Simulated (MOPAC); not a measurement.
# C6H12 (1-hexene) at PM7-

Aim: the adiabatic ionisation energy of C6H12 (1-hexene) at PM7-, from 2 runs. 

Program for the calculation: MOPAC 23.2.5.

5 further runs of the same task are left out: 1 that didn't finish, 4 set aside as unsound or not needed.

**What was measured.**

CRC Handbook of Chemistry and Physics quotes, for the gas at 298.15 K: heat of formation -10.4 kcal/mol.

The results are compared with them further down.

### Step 1. Starting point

The species is C6H12 (18 atoms), meant as a singlet with charge 0. As SMILES, `C=CCCCC`. All atoms were displaced at random from a relaxed shape. The run starts from this shape.

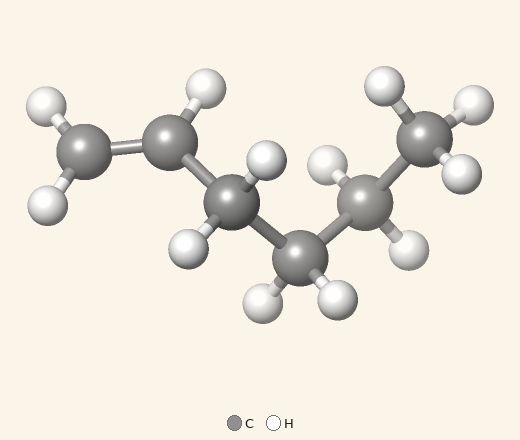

The structure, seen from a chosen angle (carbon grey, hydrogen white).

### Step 2. A geometry optimisation at PM7-

Contents of job.mop:

```
MULLIK EF DISP CYCLES=300 BONDS GNORM=0.02 PM7- AUX(PRECISION=6) T=10M THREADS=1
C6H12, PM7-

C      0.550994    -2.460199    -1.402183
C      0.260992    -1.588177    -0.513440
C      1.041681    -0.321768    -0.207956
C      0.313183     0.988251    -0.535692
C     -0.998246     1.185646     0.203267
C     -0.845040     1.241243     1.716836
H     -0.083500    -3.323911    -1.559715
H      1.434265    -2.358014    -2.032386
H     -0.646161    -1.701743     0.101656
H      1.342658    -0.336203     0.841979
H      1.992334    -0.360716    -0.786130
H      0.999739     1.809752    -0.318835
H      0.125418     1.006310    -1.601796
H     -1.415957     2.138690    -0.130960
H     -1.705640     0.403227    -0.081330
H     -1.792310     1.466713     2.201103
H     -0.127058     1.993785     2.035222
H     -0.505774     0.278336     2.120709
```

The run is started by

```bash
$ mopac job.mop
```

job.out:

```text
MOPAC v23.2.5
PM7- CALCULATION RESULTS
[...]
 *  GNORM      - EXIT WHEN GRADIENT NORM DROPS BELOW 0.020
[...]
           Empirical Formula: C6 H12  =    18 atoms
      MOLECULAR POINT GROUP   :   C1
[...]
 CYCLE:     1 TIME:   0.008 TIME LEFT: 10.00M  GRAD.:   398.416 HEAT:  3.422684
[...]
 CYCLE:   149 TIME:   0.000 TIME LEFT: 10.00M  GRAD.:     0.053 HEAT: -8.423833
[...]
     SCF FIELD WAS ACHIEVED
[...]
                              SUM =         -8.42383 KCAL/MOL = FINAL HEAT OF FORMATION
          TOTAL ENERGY            =       -898.92600 EV
          ELECTRONIC ENERGY       =      -4077.43560 EV
          CORE-CORE REPULSION     =       3178.50960 EV
          COSMO AREA              =        147.87 SQUARE ANGSTROMS
          COSMO VOLUME            =        138.31 CUBIC ANGSTROMS
          GRADIENT NORM           =          0.05349          =       0.01261 PER ATOM
          IONIZATION POTENTIAL    =         10.038999 EV
          HOMO LUMO ENERGIES (EV) =        -10.039  1.189
          NO. OF FILLED LEVELS    =         18
          MOLECULAR WEIGHT        =         84.1608         POINT GROUP:  C1
[...]
                             CARTESIAN COORDINATES
   1    C        0.787633001    -2.578595109    -1.458568303
   2    C        0.160031193    -1.568281785    -0.856929251
   3    C        0.880153217    -0.434237837    -0.200686653
   4    C        0.199511354     0.913584293    -0.487523342
   5    C       -1.051087307     1.141661351     0.373310696
   6    C       -0.693991658     1.526061493     1.809498989
   7    H        0.274131684    -3.404240456    -1.924108449
   8    H        1.859424171    -2.661997107    -1.534888576
   9    H       -0.927147760    -1.517879313    -0.801508579
  10    H        0.924503310    -0.611984126     0.895028178
  11    H        1.937772864    -0.390788544    -0.530382064
  12    H        0.920961024     1.735518689    -0.319170434
  13    H       -0.069103079     0.969678033    -1.559960167
[...]
              NET ATOMIC CHARGES AND DIPOLE CONTRIBUTIONS
  ATOM NO.   TYPE          CHARGE      No. of ELECS.   s-Pop       p-Pop
    1          C          -0.353911        4.3539     1.09174     3.26217
    2          C          -0.098257        4.0983     1.09295     3.00531
    3          C          -0.288659        4.2887     1.05559     3.23307
    4          C          -0.264737        4.2647     1.05953     3.20521
    5          C          -0.250068        4.2501     1.05530     3.19476
    6          C          -0.436550        4.4365     1.05202     3.38453
    7          H           0.144199        0.8558     0.85580
    8          H           0.144511        0.8555     0.85549
    9          H           0.139790        0.8602     0.86021
   10          H           0.153485        0.8465     0.84652
   11          H           0.143604        0.8564     0.85640
   12          H           0.137254        0.8627     0.86275
[...]
 DIPOLE           X         Y         Z       TOTAL
 POINT-CHG.    -0.105     0.523     0.290     0.607
 HYBRID         0.074    -0.017     0.066     0.101
 SUM           -0.031     0.506     0.356     0.619
[...]
 * JOB ENDED NORMALLY *
[...]
```

It took 0.28 s on 1 thread of Intel Xeon 6975P-C (Granite Rapids), shared host.

The path in brief:

| step | energy from the first frame kept (eV) | largest force (eV/Å) |
| --- | --- | --- |
| 0 | 0.0000 | 12.7194 |
| 6 | -0.4831 | 0.2934 |
| 12 | -0.4913 | 0.0908 |
| 18 | -0.4949 | 0.0441 |
| 24 | -0.4963 | 0.0256 |
| 30 | -0.4971 | 0.0258 |
| 36 | -0.4996 | 0.0607 |
| 42 | -0.5043 | 0.0591 |
| 48 | -0.5058 | 0.0276 |
| 54 | -0.5066 | 0.0283 |
| 60 | -0.5078 | 0.0419 |
| 66 | -0.5088 | 0.0094 |
| 72 | -0.5093 | 0.0236 |
| 78 | -0.5112 | 0.0628 |
| 84 | -0.5120 | 0.0162 |
| 90 | -0.5124 | 0.0158 |
| 96 | -0.5126 | 0.0194 |
| 102 | -0.5130 | 0.0195 |
| 108 | -0.5134 | 0.0231 |
| 114 | -0.5135 | 0.0070 |
| 120 | -0.5136 | 0.0092 |
| 126 | -0.5137 | 0.0074 |
| 132 | -0.5137 | 0.0066 |
| 138 | -0.5136 | 0.0627 |
| 144 | -0.5137 | 0.0052 |
| 148 | -0.5137 | 0.0013 |

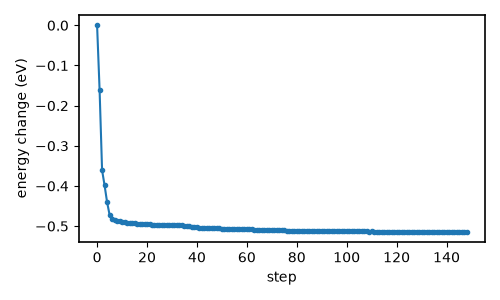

Energy along the run.

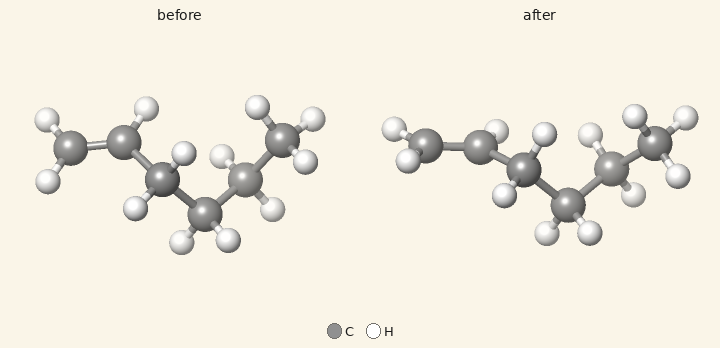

Before and after, at one scale.

After the run. Some bond lengths: C1–C2 1.333 Å, C2–C3 1.495 Å, C3–C4 1.537 Å, C4–C5 1.535 Å, C5–C6 1.529 Å, C1–H7 1.078 Å, C1–H8 1.078 Å, C2–H9 1.090 Å, C3–H10 1.111 Å, C3–H11 1.109 Å, C4–H12 1.107 Å, C4–H13 1.107 Å, C5–H14 1.107 Å, C5–H15 1.106 Å, C6–H16 1.096 Å, C6–H17 1.096 Å. Some angles: C1–C2–C3 123.1°, C2–C3–C4 111.7°, C3–C4–C5 112.7°, C4–C5–C6 111.9°, C1–C2–H9 121.9°, C3–C2–H9 115.0°, C2–C1–H7 123.4°, C2–C1–H8 124.0°, C2–C3–H10 109.3°, C2–C3–H11 111.0°.

### Step 3. The doublet cation: a structure relaxation at PM7-

Contents of mol.mop:

```
PM7- GNORM=0.05 UHF CYCLES=300 DOUBLET DISP CHARGE=1 THREADS=1 AUX(PRECISION=6)
C6H12 optimise

C 0.787633 1 -2.578595 1 -1.458568 1
C 0.160031 1 -1.568282 1 -0.856929 1
C 0.880153 1 -0.434238 1 -0.200687 1
C 0.199511 1 0.913584 1 -0.487523 1
C -1.051087 1 1.141661 1 0.373311 1
C -0.693992 1 1.526061 1 1.809499 1
H 0.274132 1 -3.404240 1 -1.924108 1
H 1.859424 1 -2.661997 1 -1.534889 1
H -0.927148 1 -1.517879 1 -0.801509 1
H 0.924503 1 -0.611984 1 0.895028 1
H 1.937773 1 -0.390789 1 -0.530382 1
H 0.920961 1 1.735519 1 -0.319170 1
H -0.069103 1 0.969678 1 -1.559960 1
H -1.670638 1 1.939085 1 -0.080761 1
H -1.684093 1 0.234283 1 0.371870 1
H -1.594499 1 1.689513 1 2.411653 1
H -0.102794 1 2.447820 1 1.842384 1
H -0.107885 1 0.741884 1 2.301500 1
```

The run is started by

```bash
$ mopac mol.mop
```

mol.out, cut to the lines that bear on the results:

```text
MOPAC v23.2.5
PM7- CALCULATION RESULTS
[...]
 *  GNORM      - EXIT WHEN GRADIENT NORM DROPS BELOW 0.050
[...]
           Empirical Formula: C6 H12  =    18 atoms
      MOLECULAR POINT GROUP   :   C1
[...]
 CYCLE:     1 TIME:   0.008 TIME LEFT:  2.00D  GRAD.:   185.625 HEAT:  214.1599
[...]
 CYCLE:   159 TIME:   0.000 TIME LEFT:  2.00D  GRAD.:     0.046 HEAT:  204.6265
[...]
     SCF FIELD WAS ACHIEVED
[...]
                              SUM =        204.62647 KCAL/MOL = FINAL HEAT OF FORMATION
          TOTAL ENERGY            =       -889.68726 EV
          ELECTRONIC ENERGY       =      -4073.32102 EV
          CORE-CORE REPULSION     =       3183.63375 EV
          COSMO AREA              =        147.18 SQUARE ANGSTROMS
          COSMO VOLUME            =        138.62 CUBIC ANGSTROMS
          GRADIENT NORM           =          0.04565          =       0.01076 PER ATOM
          IONIZATION POTENTIAL    =         15.338359 EV
          ALPHA SOMO LUMO (EV)    =        -15.339 -6.718
          BETA  SOMO LUMO (EV)    =        -15.338 -8.089
          NO. OF ALPHA ELECTRONS  =         18
          NO. OF BETA  ELECTRONS  =         17
          MOLECULAR WEIGHT        =         84.1608         POINT GROUP:  C1
[...]
                             CARTESIAN COORDINATES
[...]
              NET ATOMIC CHARGES AND DIPOLE CONTRIBUTIONS
  ATOM NO.   TYPE          CHARGE      No. of ELECS.   s-Pop       p-Pop
    1          C          -0.128409        4.1284     1.16510     2.96330
    2          C           0.213827        3.7862     1.16680     2.61937
    3          C          -0.358813        4.3588     1.06658     3.29223
    4          C          -0.267437        4.2674     1.06252     3.20492
    5          C          -0.260928        4.2609     1.05565     3.20528
    6          C          -0.442623        4.4426     1.05169     3.39094
    7          H           0.222473        0.7775     0.77753
    8          H           0.216343        0.7837     0.78366
    9          H           0.215014        0.7850     0.78499
   10          H           0.258876        0.7411     0.74112
   11          H           0.226408        0.7736     0.77359
   12          H           0.179927        0.8201     0.82007
[...]
                    (S**2)  =    0.756523
[...]
 * JOB ENDED NORMALLY *
[...]
```

Run time: 0.44 s. Hardware: 1 thread of Intel Xeon 6975P-C (Granite Rapids), shared host.

Step by step:

```csv
step,energy from the first frame kept (eV),largest force (eV/Å)
0,0.0000,6.1146
7,-0.3038,0.2372
14,-0.3102,0.0694
21,-0.3225,0.0980
28,-0.3367,0.1220
35,-0.3936,0.2972
42,-0.4095,0.0405
49,-0.4118,0.0136
56,-0.4123,0.0699
63,-0.4131,0.0062
70,-0.4131,0.0085
77,-0.4129,0.0295
84,-0.4131,0.0270
91,-0.4133,0.0037
98,-0.4133,0.0066
105,-0.4133,0.0021
112,-0.4134,0.0033
119,-0.4132,0.0420
126,-0.4134,0.0029
133,-0.4134,0.0039
140,-0.4134,0.0036
147,-0.4134,0.0017
154,-0.4134,0.0072
158,-0.4134,0.0013
```

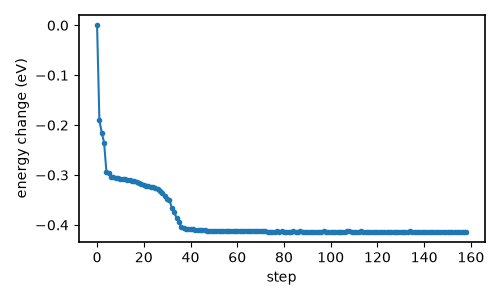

Energy along the run.

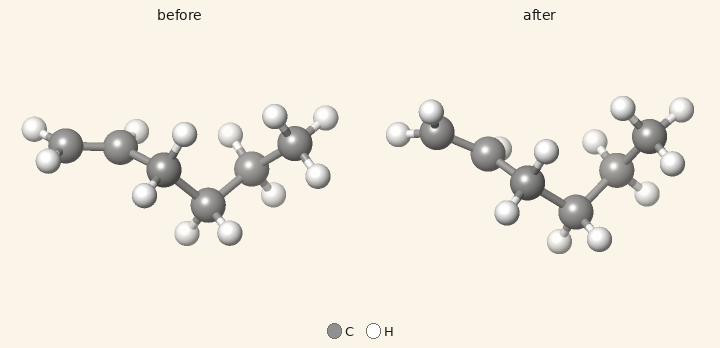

Before and after, at one scale.

After the run. Some bond lengths: C1–C2 1.395 Å, C2–C3 1.443 Å, C3–C4 1.533 Å, C4–C5 1.532 Å, C5–C6 1.525 Å, C1–H7 1.096 Å, C1–H8 1.092 Å, C2–H9 1.115 Å, C3–H10 1.144 Å, C3–H11 1.127 Å, C4–H12 1.114 Å, C4–H13 1.109 Å, C5–H14 1.115 Å, C5–H15 1.105 Å, C6–H16 1.102 Å, C6–H17 1.099 Å. Some angles: C1–C2–C3 123.2°, C2–C3–C4 114.6°, C3–C4–C5 112.7°, C4–C5–C6 112.4°, C1–C2–H9 118.9°, C3–C2–H9 117.9°, C2–C1–H7 122.6°, C2–C1–H8 124.0°, C2–C3–H10 109.3°, C2–C3–H11 113.6°.

### Step 4. Summary of results

Level: PM7-.

| quantity | value |
| --- | --- |
| run 1, PM7-: total energy at the end | -33.03492 Eh |
| run 1, PM7-: dipole moment | 0.62 D |
| run 1, PM7-: HOMO energy | -10.04 eV |
| run 1, PM7-: LUMO energy | 1.19 eV |
| run 1, PM7-: HOMO–LUMO gap | 11.23 eV |
| run 1, PM7-: heat of formation | -8.4 kcal/mol |
| doublet cation: total energy at the end | -32.69540 Eh |
| doublet cation: HOMO energy (over α and β) | -15.34 eV |
| doublet cation: LUMO energy (over α and β) | -8.09 eV |
| doublet cation: heat of formation | 204.6 kcal/mol |
| doublet cation: ⟨S²⟩ | 0.757 |
| adiabatic ionisation energy (to the doublet cation, no zero-point term) | 9.239 eV |

What this shows: The adiabatic ionisation energy (to the doublet cation, no zero-point term) is 9.24 eV (213 kcal/mol). The optimisation (run 1, PM7-) took 148 steps and changed the energy by -0.514 eV. The measured heat of formation at 298 K is -10.4 kcal/mol (CRC Handbook of Chemistry and Physics); the method is off by +2.0 kcal/mol. The optimisation (doublet cation) took 158 steps and changed the energy by -0.413 eV.
